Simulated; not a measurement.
Density-of-states calculation of Hf3N2 (part 1 of 2)

System: Hf3N2 (5 atoms in the cell).
Method: DFT HSE06 form with exact-exchange fraction 0.35, scalar-relativistic, plane waves, PAW, no spin polarisation.

The structure derives from a Materials Project entry. Figures and captions count atoms from 1; the log counts them from 0 in places.

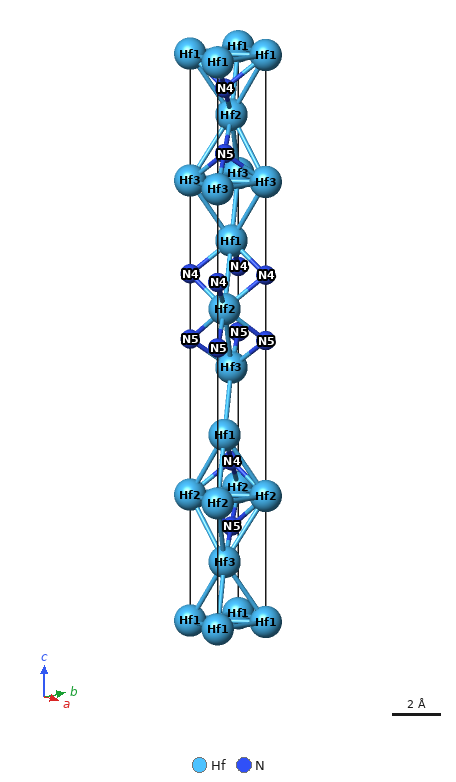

The input geometry (ball-and-stick view of the cell 3 times as large as that of the calculation, set on its symmetry axes, seen slightly off an axis; atoms are numbered from 1 in the order of the input). An atom can appear more than once, as a periodic image.

The input
```yaml
crystal:
  lattice:
    - [1.5960375322, 0.9214726988, 7.9452597473]
    - [-1.5960375322, 0.9214726988, 7.9452597473]
    - [0.0, -1.8429453977, 7.9452597473]
  atoms:
    - { symbol: Hf, position: [0.0009459688, 0.0009459688, 0.0009459688] }
    - { symbol: Hf, position: [0.2230827315, 0.2230827315, 0.2230827315] }
    - { symbol: Hf, position: [0.7771542807, 0.7771542807, 0.7771542807] }
    - { symbol: "N", position: [0.6126304647, 0.6126304647, 0.6126304647] }
    - { symbol: "N", position: [0.4972865543, 0.4972865543, 0.4972865543] }
basis:
  ecutwfc: 420
  ecutrho_ratio: 4
kpoints:
  mp_grid: { grid: [6, 6, 6] }
hamiltonian:
  xc: { preset: hse06, exx: { coeff: 0.35, omega: 0.20787 } }
scf:
  occupations: { method: gaussian, width: 0.05 }
  n_extra_bands: 17
output:
  forces: true
  stress: true
  eigenvalues: true
  populations: true
  dos: { projected: true, de: 0.02 }
  write_density: true
  write_potential: true
  elf: true
  volumetric_format: npy
```

Command:
```bash
dft run input.yaml --threads 4 --pin off --max-ram 8192MiB --backend cpu --events-out ev --progress --plain --runs-dir out
```

The program's output
```
Warning: output.stress: scf.convergence.dr2_threshold = 1e-7 eV (the SCF's general default) is looser than the 5e-10 eV advised for a printed stress (1e-10 eV for each atom of the cell: 5). What an SCF threshold leaves in a stress goes as its square root, and in the free energy as the threshold itself, and one threshold admits the most on a small cell: of the crystals measured, under no hybrid functional and no lock of the moments, on runs that ended without the residual-converged pass, on stresses that held no estimate of that error, the worst erred by over 100 MPa in a component at 1e-7 eV an atom and by under 5 at 1e-10. Set scf.convergence.dr2_threshold to 5e-10 eV or tighter. The threshold is an SCF's pass mark: one that does not reach it within its budget of iterations ends unconverged, or closes short of it on a stop that the run arms, and scf.convergence.dr2_threshold's page says what that costs each kind of run
Warning: output.stress: scf.exx.energy_threshold = 1e-6 eV is looser than the 5e-8 eV advised for a stress under a hybrid functional (1e-8 eV for each atom of the cell: 5). Every SCF of the exchange loop can meet its threshold on dr2 while the loop round them stops early: no threshold on dr2 bounds what that leaves in the stress. Set scf.exx.energy_threshold to 5e-8 eV or tighter. The threshold is the loop's pass mark: a loop that does not reach it within its budget of cycles ends unconverged, and scf.exx.energy_threshold's page has the law
basis.fft_grid_basis auto: the FFT boxes are laid along the combinations [[1, -1, 0], [0, 1, 0], [0, -1, 1]] of the cell's own vectors, 3.192, 8.156 and 3.192 Å long. The dense box has 24×60×24 points. Along the cell's own vectors, as sized, it would have 60×60×60, 6.25 times as many. Of the 6 symmetry operations that the crystal satisfies within crystal.symmetry.tolerance (time reversal apart; of a slab, those that keep its plane) the dense box along the cell's own vectors carries 6, and the one as laid loses 4 of those. basis.fft_grid_basis: typed keeps the cell's own vectors: state it where this run's energies or levels are differenced outside the engine with another run's, or held beside a run that keeps those vectors. Those combinations have planes normal to reciprocal vector 3, as the cell's own vectors have. Each planar average written beside output.write_density, output.write_potential has a row for each plane of the box: 24. The volumetric files lie along those combinations, not along the cell's own vectors: a cube or XSF file states them, and fields.json those of NumPy files.
scf.n_extra_bands = 17 over 44 filled bands (N_el = 88.0): the run solves 61 bands
Engine: dft, aarch64-unknown-linux-gnu
Pseudopotentials: kind: paw
Pseudopotential: Hf, paw, valence charge 26, recommended cutoff 420 eV (normal), Hf.paw
Pseudopotential: N, paw, valence charge 5, recommended cutoff 420 eV (normal), N.paw
Functional definition: unnamed
  parameter a_1 = 0.35
  parameter omega_1 = 0.20787/angstrom
  exchange = pbe_x + (-a_1)*pbe_x_sr(omega_1) + a_1*exact_x_sr(omega_1)
  correlation = pbe_c
Crystal: 5 atoms, lattice volume = 70.111 Å³
Basis set: ecut = 420 eV, 1383 PW (Γ), FFT grids on a1−a2, a2, −a2+a3, exchange–correlation on 48×120×48 points (8 copies of the dense FFT grid, shifted against one another)
Bands: 61, of which v1, the nominal top of the filled ones, is band 44 counted from 1 (43 counted from 0)
Symmetry: 6 space group operations
Space group: R3m (ITA 160), of the structure as read, at distance tolerance 4.1e-5 Å
k-points: 32 of 216 (time reversal used)
Non-local potential: Hf, projectors of the file, l = 0: 3, l = 1: 2, l = 2: 2, l = 3: 3
Non-local potential: N, projectors of the file, l = 0: 2, l = 1: 2, l = 2: 1
PAW form: soft (Blöchl's): semilocal exchange-correlation on the pseudo side does not see the compensation charge
PAW frozen core: Hf, regenerated for the run's functional, and the local potential with it (the file was generated under x = pbe(κ = 0.804, μ = 0.2195149727645171), c = pbe(β = 0.06672455060314922))
PAW frozen core: N, regenerated for the run's functional, and the local potential with it (the file was generated under x = pbe(κ = 0.804, μ = 0.2195149727645171), c = pbe(β = 0.06672455060314922))
PAW one-centre angular grid: Hf, 590 points (default); XC on 64 Gauss nodes
PAW one-centre angular grid: N, 110 points (default); XC on 64 Gauss nodes
Initial density: superposition of atomic densities (neutral atoms: chi_scale 0, normalization atom), corrected by the library's trained network
Initial wavefunctions: pseudopotential atomic-orbital guess
Functional: x = pbe(κ = 0.804, μ = 0.2195149727645171), c = pbe(β = 0.06672455060314922), warm-up for x = pbe(κ = 0.804, μ = 0.2195149727645171) + 0.35 (exact − pbe) at short range (hse, ω = 0.20787 Å⁻¹), c = pbe(β = 0.06672455060314922)
SCF iter   1: F=—  HF=-47938.737085 eV  |F-HF|=—  |Δ(HF+E_count)|=         —  Δρ=8.62e-3  dr2=1.55e-1  ethr=1.77e-3  ⟨swp⟩=6.3  Hψ=7613  notcnv=0
preconditioner: auto → Kerker (q_TF=auto, 2.834 Å⁻¹)  [metal: Δε(μ)=0.053 eV  Ē_g=20.116 eV  σ=0.050 eV  W_gap=0.49  n_scr=30 (ndim 8)  ℏωp=40.2 eV  f_vac=0.000  D(μ)=2.49/eV (n_scr^D=24)]
SCF iter   2: F=—  HF=-47938.723879 eV  |F-HF|=—  |Δ(HF+E_count)|=   1.32e-2  Δρ=5.37e-3  dr2=7.77e-2  ethr=1.76e-4  ⟨swp⟩=2.0  Hψ=3862  notcnv=0
preconditioner: auto → none  [insulator: Δε(μ)=0.056 eV  Ē_g=20.060 eV  σ=0.050 eV  W_gap=0.51  n_scr=30 (ndim 8)  ℏωp=40.2 eV  f_vac=0.000  D(μ)=2.44/eV (n_scr^D=24)]
SCF iter   3: F=—  HF=-47938.719749 eV  |F-HF|=—  |Δ(HF+E_count)|=   4.13e-3  Δρ=2.87e-3  dr2=2.70e-2  ethr=8.83e-5  ⟨swp⟩=4.3  Hψ=4553  notcnv=0  defer=5
iter 4 solved again at ethr=2.51e-7 eV; its pass at ethr=3.07e-5 eV (dr2=2.21e-4 eV) is discarded
SCF iter   4: F=—  HF=-47938.712830 eV  |F-HF|=—  |Δ(HF+E_count)|=   6.92e-3  Δρ=5.14e-4  dr2=2.13e-4  ethr=2.51e-7  ⟨swp⟩=3.3  Hψ=8475  notcnv=0  defer=1
SCF iter   5: F=—  HF=-47938.712810 eV  |F-HF|=—  |Δ(HF+E_count)|=   2.04e-5  Δρ=1.83e-4  dr2=3.91e-5  ethr=2.42e-7  ⟨swp⟩=3.0  Hψ=3775  notcnv=0  defer=1
SCF iter   6: F=—  HF=-47938.712811 eV  |F-HF|=—  |Δ(HF+E_count)|=   9.73e-7  Δρ=6.22e-5  dr2=6.65e-6  ethr=4.44e-8  ⟨swp⟩=3.0  Hψ=3849  notcnv=0  defer=1
SCF iter   7: F=—  HF=-47938.712811 eV  |F-HF|=—  |Δ(HF+E_count)|=   2.80e-7  Δρ=1.61e-5  dr2=1.82e-7  ethr=7.56e-9  ⟨swp⟩=3.2  Hψ=3913  notcnv=0
SCF iter   8: F=—  HF=-47938.712811 eV  |F-HF|=—  |Δ(HF+E_count)|=   4.95e-8  Δρ=5.54e-6  dr2=1.35e-8  ethr=2.07e-10  ⟨swp⟩=4.0  Hψ=5165  notcnv=0
SCF iter   9: F=—  HF=-47938.712811 eV  |F-HF|=—  |Δ(HF+E_count)|=   7.64e-9  Δρ=1.27e-6  dr2=1.04e-9  ethr=1.54e-11  ⟨swp⟩=3.7  Hψ=4314  notcnv=0
SCF iter  10: F=-47938.712811 eV  HF=-47938.712811 eV  |F-HF|=1.67e-10  |Δ(HF+E_count)|=  2.04e-10  Δρ=3.78e-7  dr2=1.94e-10  ethr=1.19e-12  ⟨swp⟩=3.6  Hψ=3904  notcnv=0
SCF 1 converged in 10 iterations: F = -47938.712811 eV  dr2 = 1.94e-10
  greatest PAW one-centre occupation: 0.998 electrons in one spin orbital (limit 2), on the Hf atom at site 2 (counted from 0), in its partial waves of l = 0
Initial density: handed on by an earlier stage of this run
Initial wavefunctions: those handed on with the density
Functional: x = pbe(κ = 0.804, μ = 0.2195149727645171) + 0.35 (exact − pbe) at short range (hse, ω = 0.20787 Å⁻¹), c = pbe(β = 0.06672455060314922)
Exchange kernel: α = 0.3500, screened, ω = 0.2079 Å⁻¹, Wigner–Seitz truncation, v(0) = 1044.5578 eV·Å³, q-mesh 6×6×6, nearest image of the exchange supercell L = 19.15 Å, pair-density grid 20×54×20, without the augmentation charges, whose exchange is taken in its separable form by FFT convolution over the k-point mesh (the finest that the files' search goes to), smooth part of the exact exchange by density-matrix convolution
Frozen-core exchange: fock
iter 1 solved again at ethr=6.23e-5 eV; its pass at ethr=1.00e-1 eV (dr2=5.48e-2 eV) is discarded
SCF iter   1: F=—  HF=-47940.223410 eV  |F-HF|=—  |Δ(HF+E_count)|=         —  Δρ=1.12e-2  dr2=5.74e-2  ethr=6.23e-5  ⟨swp⟩=4.7  Hψ=10632  notcnv=0
preconditioner: auto → none  [insulator: Δε(μ)=0.167 eV  Ē_g=25.165 eV  σ=0.050 eV  W_gap=0.51  n_scr=30 (ndim 8)  ℏωp=40.2 eV  f_vac=0.000  D(μ)=2.90/eV (n_scr^D=30)]
SCF iter   2: F=—  HF=-47939.983028 eV  |F-HF|=—  |Δ(HF+E_count)|=   2.40e-1  Δρ=8.88e-3  dr2=8.68e-2  ethr=5.93e-5  ⟨swp⟩=4.0  Hψ=6519  notcnv=0
preconditioner: auto → Kerker (q_TF=auto, 2.834 Å⁻¹)  [metal: Δε(μ)=0.026 eV  Ē_g=24.564 eV  σ=0.050 eV  W_gap=0.27  n_scr=30 (ndim 8)  ℏωp=40.2 eV  f_vac=0.000  D(μ)=2.78/eV (n_scr^D=30)]
SCF iter   3: F=—  HF=-47939.970339 eV  |F-HF|=—  |Δ(HF+E_count)|=   1.27e-2  Δρ=5.13e-3  dr2=3.68e-2  ethr=5.93e-5  ⟨swp⟩=3.0  Hψ=3851  notcnv=0
SCF iter   4: F=—  HF=-47939.961814 eV  |F-HF|=—  |Δ(HF+E_count)|=   8.53e-3  Δρ=9.70e-4  dr2=1.21e-2  ethr=3.59e-5  ⟨swp⟩=3.0  Hψ=3998  notcnv=0
SCF iter   5: F=—  HF=-47940.048371 eV  |F-HF|=—  |Δ(HF+E_count)|=   8.66e-2  Δρ=1.99e-3  dr2=3.52e-3  ethr=3.00e-6  ⟨swp⟩=4.1  Hψ=6440  notcnv=0
SCF iter   6: F=—  HF=-47940.045861 eV  |F-HF|=—  |Δ(HF+E_count)|=   2.51e-3  Δρ=7.87e-4  dr2=6.05e-4  ethr=3.00e-6  ⟨swp⟩=3.0  Hψ=4174  notcnv=0
SCF iter   7: F=—  HF=-47940.045728 eV  |F-HF|=—  |Δ(HF+E_count)|=   1.34e-4  Δρ=2.40e-4  dr2=4.64e-4  ethr=4.10e-7  ⟨swp⟩=3.0  Hψ=3666  notcnv=0
SCF iter   8: F=—  HF=-47940.047922 eV  |F-HF|=—  |Δ(HF+E_count)|=   2.19e-3  Δρ=4.37e-4  dr2=3.13e-4  ethr=6.41e-8  ⟨swp⟩=4.6  Hψ=6149  notcnv=0
SCF iter   9: F=—  HF=-47940.047826 eV  |F-HF|=—  |Δ(HF+E_count)|=   9.56e-5  Δρ=1.26e-4  dr2=7.09e-5  ethr=6.41e-8  ⟨swp⟩=3.0  Hψ=4356  notcnv=0
SCF iter  10: F=-47940.047807 eV  HF=-47940.047810 eV  |F-HF|=3.70e-6  |Δ(HF+E_count)|=   1.56e-5  Δρ=4.53e-5  dr2=2.49e-5  ethr=5.38e-8  ⟨swp⟩=3.0  Hψ=3629  notcnv=0
SCF 2 stopped early in 10 iterations: F = -47940.047807 eV  dr2 = 2.49e-5
  Residual-converged pass: ⟨swp⟩=4.7  Hψ=5560  notcnv=0  max |occ|·‖R‖ = 6.3e-6 eV (tolerance 6.7e-6 eV)  dr2=2.49e-5  dr2_onsite=2.17e-6  max |Δocc| = 2.7e-9
  greatest PAW one-centre occupation: 1.003 electrons in one spin orbital (limit 2), on the Hf atom at site 2 (counted from 0), in its partial waves of l = 0
hybrid outer 1: dexx = +9.698e-2 eV, tail = 8.07e-3 eV
Exchange kernel: α = 0.3500, screened, ω = 0.2079 Å⁻¹, Wigner–Seitz truncation, v(0) = 1044.5578 eV·Å³, q-mesh 6×6×6, nearest image of the exchange supercell L = 19.15 Å, pair-density grid 20×54×20, without the augmentation charges, whose exchange is taken in its separable form by FFT convolution over the k-point mesh (the finest that the files' search goes to), smooth part of the exact exchange by density-matrix convolution
Frozen-core exchange: fock
SCF iter   1: F=—  HF=-47940.047559 eV  |F-HF|=—  |Δ(HF+E_count)|=         —  Δρ=3.09e-4  dr2=7.34e-5  ethr=4.59e-5  ⟨swp⟩=3.0  Hψ=3947  notcnv=0
preconditioner: auto → Kerker (q_TF=auto, 2.834 Å⁻¹)  [metal: Δε(μ)=0.024 eV  Ē_g=24.713 eV  σ=0.050 eV  W_gap=0.26  n_scr=30 (ndim 8)  ℏωp=40.2 eV  f_vac=0.000  D(μ)=2.72/eV (n_scr^D=30)]
SCF iter   2: F=—  HF=-47940.047560 eV  |F-HF|=—  |Δ(HF+E_count)|=   9.13e-7  Δρ=1.08e-4  dr2=1.25e-5  ethr=7.63e-8  ⟨swp⟩=4.0  Hψ=4693  notcnv=0
SCF iter   3: F=—  HF=-47940.047573 eV  |F-HF|=—  |Δ(HF+E_count)|=   1.32e-5  Δρ=5.12e-5  dr2=3.63e-6  ethr=9.11e-9  ⟨swp⟩=3.6  Hψ=4765  notcnv=0
SCF iter   4: F=—  HF=-47940.047573 eV  |F-HF|=—  |Δ(HF+E_count)|=   1.81e-7  Δρ=2.99e-5  dr2=1.01e-6  ethr=3.52e-9  ⟨swp⟩=3.6  Hψ=3731  notcnv=0  defer=7
SCF iter   5: F=—  HF=-47940.047573 eV  |F-HF|=—  |Δ(HF+E_count)|=   3.19e-7  Δρ=2.01e-5  dr2=4.00e-7  ethr=9.64e-10  ⟨swp⟩=3.5  Hψ=4943  notcnv=0  defer=8
SCF iter   6: F=—  HF=-47940.047573 eV  |F-HF|=—  |Δ(HF+E_count)|=   5.83e-8  Δρ=7.16e-6  dr2=5.76e-8  ethr=4.40e-10  ⟨swp⟩=3.4  Hψ=4193  notcnv=0  defer=10
SCF iter   7: F=—  HF=-47940.047573 eV  |F-HF|=—  |Δ(HF+E_count)|=   1.68e-8  Δρ=5.38e-6  dr2=2.30e-8  ethr=5.70e-11  ⟨swp⟩=4.3  Hψ=5503  notcnv=0  defer=3
SCF iter   8: F=—  HF=-47940.047572 eV  |F-HF|=—  |Δ(HF+E_count)|=   1.78e-8  Δρ=2.72e-6  dr2=6.35e-9  ethr=2.52e-11  ⟨swp⟩=3.8  Hψ=4357  notcnv=0  defer=13
SCF iter   9: F=—  HF=-47940.047572 eV  |F-HF|=—  |Δ(HF+E_count)|=  2.33e-10  Δρ=1.10e-6  dr2=1.60e-9  ethr=6.51e-12  ⟨swp⟩=3.5  Hψ=4458  notcnv=0  defer=11
SCF iter  10: F=-47940.047572 eV  HF=-47940.047572 eV  |F-HF|=3.06e-10  |Δ(HF+E_count)|=  3.20e-10  Δρ=3.98e-7  dr2=2.45e-10  ethr=1.67e-12  ⟨swp⟩=3.4  Hψ=3807  notcnv=0  defer=11
SCF 3 converged in 10 iterations: F = -47940.047572 eV  dr2 = 2.45e-10
  Residual-converged pass: ⟨swp⟩=3.8  Hψ=4203  notcnv=0  max |occ|·‖R‖ = 2.7e-7 eV (tolerance 2.7e-7 eV)  dr2=2.45e-10  dr2_onsite=8.83e-11  max |Δocc| = 9.6e-13
  greatest PAW one-centre occupation: 1.004 electrons in one spin orbital (limit 2), on the Hf atom at site 2 (counted from 0), in its partial waves of l = 0
hybrid outer 2: dexx = +2.466e-5 eV, tail = 4.77e-6 eV, Δε = 1.71e-2 eV (about 1.66e-3 eV left of the loop's levels), ΔF = 7.29e-2 eV/Å (tail 3.10e-2)
Exchange kernel: α = 0.3500, screened, ω = 0.2079 Å⁻¹, Wigner–Seitz truncation, v(0) = 1044.5578 eV·Å³, q-mesh 6×6×6, nearest image of the exchange supercell L = 19.15 Å, pair-density grid 20×54×20, without the augmentation charges, whose exchange is taken in its separable form by FFT convolution over the k-point mesh (the finest that the files' search goes to), smooth part of the exact exchange by density-matrix convolution
Frozen-core exchange: fock
```

The run behind this (5 atoms in its input) needed 2.4 min of wall time on 4 threads of Arm Neoverse V1, with a peak memory of 3 GiB. The host was shared, and the program was a development build.
